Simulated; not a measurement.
**Run report: C2H7BOSi, molecular dynamics (part 1 of 2)**

C2H7BOSi, SMILES CB1C[SiH2]O1, computed with RKS r2SCAN-d3bj/6-31G*.

The geometry comes from this level: PBE0-D4/def2-TZVP.

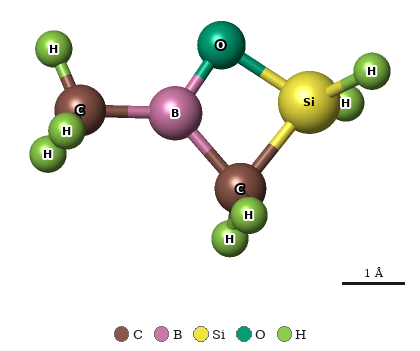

Figure 1. The input geometry (ball-and-stick view, seen at a tilt).

## The input
```yaml
crystal:
  periodic: [false, false, false]
  atoms:
    - {symbol: C, position_ang: [-1.583206, -0.229076, 1.133251]}
    - {symbol: B, position_ang: [-0.419332, -0.101113, 0.106386]}
    - {symbol: C, position_ang: [1.117158, 0.350414, 0.296904]}
    - {symbol: Si, position_ang: [1.079027, 0.006393, -1.524949]}
    - {symbol: O, position_ang: [-0.547071, -0.381601, -1.240557]}
    - {symbol: H, position_ang: [-1.309056, -0.924169, 1.934090]}
    - {symbol: H, position_ang: [-2.515418, -0.568412, 0.678236]}
    - {symbol: H, position_ang: [-1.762284, 0.732755, 1.625828]}
    - {symbol: H, position_ang: [1.719039, -0.302538, 0.930678]}
    - {symbol: H, position_ang: [1.261456, 1.382187, 0.620947]}
    - {symbol: H, position_ang: [1.206628, 1.142038, -2.474460]}
    - {symbol: H, position_ang: [1.830059, -1.162079, -2.052356]}
basis:
  gaussian: {orbitals: "6-31G*"}
hamiltonian: {xc: {name: r2SCAN}, dispersion: d3bj}
md: {timestep: 1 fs, n_steps: 50, ensemble: nvt_nose_hoover, temperature: 1500, initial_velocities: maxwell_boltzmann, seed: 601}
```

Command:
```bash
dft run in.yaml --threads 4 --pin off --events-out ev --progress --plain --max-ram 10444MiB
```

## The program's output
```
Warning: the engine holds no damping parameters fitted to this dispersion correction and functional, so the run takes those fitted to r2scan beside the three-body term, which d3bj leaves out (hamiltonian.dispersion, under Limitations)
Functional definition: r2SCAN
  name "r2SCAN"
  cite "Furness, Kaplan, Ning, Perdew & Sun, J. Phys. Chem. Lett. 11, 8208 (2020) doi:10.1021/acs.jpclett.0c02405"
  cite "Furness, Kaplan, Ning, Perdew & Sun, J. Phys. Chem. Lett. 11, 9248 (2020) doi:10.1021/acs.jpclett.0c03077"
  parent r2scan
  parameter k0 = 0.174
  parameter k1 = 0.065
  parameter a1 = 4.9479
  exchange = r2scan_x(k0 = k0, k1 = k1, a1 = a1)
  correlation = r2scan_c
1124 factors; their error is unknown
mean field evaluation 1: about -12776.7339 eV, gradient 7.0e1 eV
mean field evaluation 2: about -12762.4773 eV, gradient 1.1e2 eV
mean field evaluation 4: about -12787.1105 eV, gradient 5.2e0 eV
mean field evaluation 8: about -12787.1831 eV, gradient 1.5e-1 eV
mean field evaluation 16: about -12787.0932 eV, gradient 1.2e-4 eV
mean field -12787.09317648 eV, -469.9170068326 hartree, gradient 4.4e-5 eV, S^2 0.000000; 0 other end points of the search recorded, 0 dependent functions left out
the calculation of the forces begins
reference -12787.09318610 eV, -469.9170071861 hartree; 23, 23 occupied and 70, 70 virtual orbitals, 1124 factors
md step     0: t =     0.00 fs  T =  1500.0 K  F+E_penalty+E_count = -12787.16172171 eV  E_kin = 1.938900 eV  conserved = -12785.22282173 eV  (27 SCF iters)
these checks for a lower state are left out or cut short: starts, cluster_reference, orbital_swaps, neighbouring_geometries, increment
1124 factors; their error is unknown
mean field -12786.81779091 eV, -469.9068865995 hartree, gradient 1.1e-5 eV, S^2 0.000000; 0 other end points of the search recorded, 0 dependent functions left out
the calculation of the forces begins
reference -12786.81780045 eV, -469.9068869500 hartree; 23, 23 occupied and 70, 70 virtual orbitals, 1124 factors
md step     1: t =     1.00 fs  T =  1300.3 K  F+E_penalty+E_count = -12786.88642699 eV  E_kin = 1.680801 eV  conserved = -12785.20563137 eV  (29 SCF iters, 3 dispersion substeps)
[... from here on the SCF iterations and repeated set-up lines of each step are left out, up to the last step ...]
md step     2: t =     2.00 fs  T =  1010.3 K  F+E_penalty+E_count = -12786.45943257 eV  E_kin = 1.305861 eV  conserved = -12785.15362234 eV  (30 SCF iters, 3 dispersion substeps)
md step     3: t =     3.00 fs  T =  1049.8 K  F+E_penalty+E_count = -12786.54217203 eV  E_kin = 1.357024 eV  conserved = -12785.18532028 eV  (28 SCF iters, 3 dispersion substeps)
md step     4: t =     4.00 fs  T =  1191.5 K  F+E_penalty+E_count = -12786.75754015 eV  E_kin = 1.540081 eV  conserved = -12785.21784989 eV  (29 SCF iters, 3 dispersion substeps)
md step     5: t =     5.00 fs  T =  1081.2 K  F+E_penalty+E_count = -12786.59915809 eV  E_kin = 1.397508 eV  conserved = -12785.20232642 eV  (28 SCF iters, 3 dispersion substeps)
md step     6: t =     6.00 fs  T =   801.8 K  F+E_penalty+E_count = -12786.21710734 eV  E_kin = 1.036423 eV  conserved = -12785.18166614 eV  (29 SCF iters, 3 dispersion substeps)
md step     7: t =     7.00 fs  T =   575.3 K  F+E_penalty+E_count = -12785.91312524 eV  E_kin = 0.743578 eV  conserved = -12785.17083309 eV  (29 SCF iters, 3 dispersion substeps)
md step     8: t =     8.00 fs  T =   535.8 K  F+E_penalty+E_count = -12785.86082130 eV  E_kin = 0.692607 eV  conserved = -12785.16983465 eV  (31 SCF iters, 3 dispersion substeps)
md step     9: t =     9.00 fs  T =   694.5 K  F+E_penalty+E_count = -12786.07502068 eV  E_kin = 0.897684 eV  conserved = -12785.17943073 eV  (30 SCF iters, 3 dispersion substeps)
md step    10: t =    10.00 fs  T =   929.2 K  F+E_penalty+E_count = -12786.39941064 eV  E_kin = 1.201045 eV  conserved = -12785.20119662 eV  (30 SCF iters, 3 dispersion substeps)
md step    11: t =    11.00 fs  T =  1003.6 K  F+E_penalty+E_count = -12786.51421830 eV  E_kin = 1.297307 eV  conserved = -12785.22071609 eV  (31 SCF iters, 3 dispersion substeps)
md step    12: t =    12.00 fs  T =   801.1 K  F+E_penalty+E_count = -12786.21965764 eV  E_kin = 1.035458 eV  conserved = -12785.18899291 eV  (31 SCF iters, 3 dispersion substeps)
md step    13: t =    13.00 fs  T =   689.6 K  F+E_penalty+E_count = -12786.03570942 eV  E_kin = 0.891410 eV  conserved = -12785.14999931 eV  (30 SCF iters, 3 dispersion substeps)
md step    14: t =    14.00 fs  T =   965.6 K  F+E_penalty+E_count = -12786.44250916 eV  E_kin = 1.248160 eV  conserved = -12785.20117266 eV  (30 SCF iters, 3 dispersion substeps)
md step    15: t =    15.00 fs  T =  1217.8 K  F+E_penalty+E_count = -12786.78668321 eV  E_kin = 1.574146 eV  conserved = -12785.22094214 eV  (30 SCF iters, 3 dispersion substeps)
md step    16: t =    16.00 fs  T =  1154.5 K  F+E_penalty+E_count = -12786.68319191 eV  E_kin = 1.492281 eV  conserved = -12785.20109938 eV  (31 SCF iters, 3 dispersion substeps)
md step    17: t =    17.00 fs  T =   919.5 K  F+E_penalty+E_count = -12786.35806431 eV  E_kin = 1.188516 eV  conserved = -12785.18136222 eV  (31 SCF iters, 3 dispersion substeps)
md step    18: t =    18.00 fs  T =   734.1 K  F+E_penalty+E_count = -12786.10687811 eV  E_kin = 0.948942 eV  conserved = -12785.17112877 eV  (29 SCF iters, 3 dispersion substeps)
md step    19: t =    19.00 fs  T =   724.8 K  F+E_penalty+E_count = -12786.09341949 eV  E_kin = 0.936852 eV  conserved = -12785.17107462 eV  (29 SCF iters, 3 dispersion substeps)
md step    20: t =    20.00 fs  T =   891.5 K  F+E_penalty+E_count = -12786.31821132 eV  E_kin = 1.152415 eV  conserved = -12785.18187100 eV  (30 SCF iters, 3 dispersion substeps)
md step    21: t =    21.00 fs  T =  1101.8 K  F+E_penalty+E_count = -12786.60909914 eV  E_kin = 1.424221 eV  conserved = -12785.20299172 eV  (31 SCF iters, 3 dispersion substeps)
md step    22: t =    22.00 fs  T =  1129.6 K  F+E_penalty+E_count = -12786.65815877 eV  E_kin = 1.460179 eV  conserved = -12785.21845866 eV  (30 SCF iters, 3 dispersion substeps)
md step    23: t =    23.00 fs  T =   889.3 K  F+E_penalty+E_count = -12786.31374830 eV  E_kin = 1.149471 eV  conserved = -12785.18696929 eV  (31 SCF iters, 3 dispersion substeps)
md step    24: t =    24.00 fs  T =   724.2 K  F+E_penalty+E_count = -12786.06624732 eV  E_kin = 0.936092 eV  conserved = -12785.15470282 eV  (30 SCF iters, 3 dispersion substeps)
md step    25: t =    25.00 fs  T =   895.3 K  F+E_penalty+E_count = -12786.32495633 eV  E_kin = 1.157231 eV  conserved = -12785.19424688 eV  (29 SCF iters, 3 dispersion substeps)
md step    26: t =    26.00 fs  T =  1082.9 K  F+E_penalty+E_count = -12786.58309991 eV  E_kin = 1.399719 eV  conserved = -12785.21242056 eV  (31 SCF iters, 3 dispersion substeps)
md step    27: t =    27.00 fs  T =  1038.1 K  F+E_penalty+E_count = -12786.50813372 eV  E_kin = 1.341851 eV  conserved = -12785.19810839 eV  (31 SCF iters, 3 dispersion substeps)
md step    28: t =    28.00 fs  T =   856.4 K  F+E_penalty+E_count = -12786.25500391 eV  E_kin = 1.106935 eV  conserved = -12785.18246527 eV  (30 SCF iters, 3 dispersion substeps)
md step    29: t =    29.00 fs  T =   709.1 K  F+E_penalty+E_count = -12786.05452512 eV  E_kin = 0.916574 eV  conserved = -12785.17456350 eV  (29 SCF iters, 3 dispersion substeps)
md step    30: t =    30.00 fs  T =   695.8 K  F+E_penalty+E_count = -12786.03493983 eV  E_kin = 0.899373 eV  conserved = -12785.17426939 eV  (30 SCF iters, 3 dispersion substeps)
md step    31: t =    31.00 fs  T =   820.8 K  F+E_penalty+E_count = -12786.20217578 eV  E_kin = 1.061023 eV  conserved = -12785.18222200 eV  (30 SCF iters, 3 dispersion substeps)
md step    32: t =    32.00 fs  T =   984.3 K  F+E_penalty+E_count = -12786.42840598 eV  E_kin = 1.272318 eV  conserved = -12785.20008750 eV  (30 SCF iters, 3 dispersion substeps)
md step    33: t =    33.00 fs  T =   994.2 K  F+E_penalty+E_count = -12786.45363200 eV  E_kin = 1.285165 eV  conserved = -12785.21577534 eV  (30 SCF iters, 3 dispersion substeps)
md step    34: t =    34.00 fs  T =   761.4 K  F+E_penalty+E_count = -12786.12197188 eV  E_kin = 0.984240 eV  conserved = -12785.18806370 eV  (30 SCF iters, 3 dispersion substeps)
md step    35: t =    35.00 fs  T =   605.6 K  F+E_penalty+E_count = -12785.88266969 eV  E_kin = 0.782744 eV  conserved = -12785.15270393 eV  (30 SCF iters, 3 dispersion substeps)
md step    36: t =    36.00 fs  T =   805.2 K  F+E_penalty+E_count = -12786.17823266 eV  E_kin = 1.040748 eV  conserved = -12785.19290510 eV  (30 SCF iters, 3 dispersion substeps)
md step    37: t =    37.00 fs  T =  1034.7 K  F+E_penalty+E_count = -12786.49357488 eV  E_kin = 1.337405 eV  conserved = -12785.21515473 eV  (31 SCF iters, 3 dispersion substeps)
md step    38: t =    38.00 fs  T =  1007.9 K  F+E_penalty+E_count = -12786.43972426 eV  E_kin = 1.302867 eV  conserved = -12785.19989537 eV  (29 SCF iters, 3 dispersion substeps)
md step    39: t =    39.00 fs  T =   822.5 K  F+E_penalty+E_count = -12786.17794395 eV  E_kin = 1.063154 eV  conserved = -12785.18155070 eV  (30 SCF iters, 3 dispersion substeps)
md step    40: t =    40.00 fs  T =   677.7 K  F+E_penalty+E_count = -12785.97759233 eV  E_kin = 0.875973 eV  conserved = -12785.17152742 eV  (30 SCF iters, 3 dispersion substeps)
md step    41: t =    41.00 fs  T =   697.1 K  F+E_penalty+E_count = -12785.99879534 eV  E_kin = 0.901090 eV  conserved = -12785.17060433 eV  (30 SCF iters, 3 dispersion substeps)
md step    42: t =    42.00 fs  T =   891.0 K  F+E_penalty+E_count = -12786.25524204 eV  E_kin = 1.151645 eV  conserved = -12785.18007222 eV  (30 SCF iters, 3 dispersion substeps)
md step    43: t =    43.00 fs  T =  1139.3 K  F+E_penalty+E_count = -12786.59285109 eV  E_kin = 1.472673 eV  conserved = -12785.20134315 eV  (29 SCF iters, 3 dispersion substeps)
md step    44: t =    44.00 fs  T =  1208.6 K  F+E_penalty+E_count = -12786.69623929 eV  E_kin = 1.562247 eV  conserved = -12785.22067476 eV  (30 SCF iters, 3 dispersion substeps)
md step    45: t =    45.00 fs  T =   967.4 K  F+E_penalty+E_count = -12786.35253148 eV  E_kin = 1.250491 eV  conserved = -12785.19391334 eV  (31 SCF iters, 3 dispersion substeps)
md step    46: t =    46.00 fs  T =   727.1 K  F+E_penalty+E_count = -12785.99900780 eV  E_kin = 0.939858 eV  conserved = -12785.15515350 eV  (29 SCF iters, 3 dispersion substeps)
md step    47: t =    47.00 fs  T =   808.2 K  F+E_penalty+E_count = -12786.13454562 eV  E_kin = 1.044705 eV  conserved = -12785.18969982 eV  (31 SCF iters, 3 dispersion substeps)
md step    48: t =    48.00 fs  T =   940.7 K  F+E_penalty+E_count = -12786.32270326 eV  E_kin = 1.215979 eV  conserved = -12785.21109537 eV  (30 SCF iters, 3 dispersion substeps)
md step    49: t =    49.00 fs  T =   852.1 K  F+E_penalty+E_count = -12786.18982583 eV  E_kin = 1.101390 eV  conserved = -12785.19753397 eV  (31 SCF iters, 3 dispersion substeps)
these checks for a lower state are left out or cut short: starts, cluster_reference, orbital_swaps, neighbouring_geometries, increment
1124 factors; their error is unknown
mean field -12785.80206765 eV, -469.8695594582 hartree, gradient 1.4e-5 eV, S^2 0.000000; 0 other end points of the search recorded, 0 dependent functions left out
the calculation of the forces begins
reference -12785.80207732 eV, -469.8695598135 hartree; 23, 23 occupied and 70, 70 virtual orbitals, 1124 factors
1124 factors; their error is unknown
mean field evaluation 416: about -12785.7787 eV, gradient 6.8e0 eV
mean field -12785.80206765 eV, -469.8695594582 hartree, gradient 2.0e-5 eV, S^2 0.000000; 1 other end points of the search recorded, 0 dependent functions left out
the calculation of the forces begins
reference -12785.80207732 eV, -469.8695598135 hartree; 23, 23 occupied and 70, 70 virtual orbitals, 1124 factors
md step    50: t =    50.00 fs  T =   621.9 K  F+E_penalty+E_count = -12785.87129671 eV  E_kin = 0.803902 eV  conserved = -12785.18047464 eV  (30 SCF iters, 3 dispersion substeps)
```

Cost: the run behind this (12 atoms in its input) took 62 s of wall time on 4 threads of Intel Xeon Platinum 8488C. The host was shared, and the program was a development build.
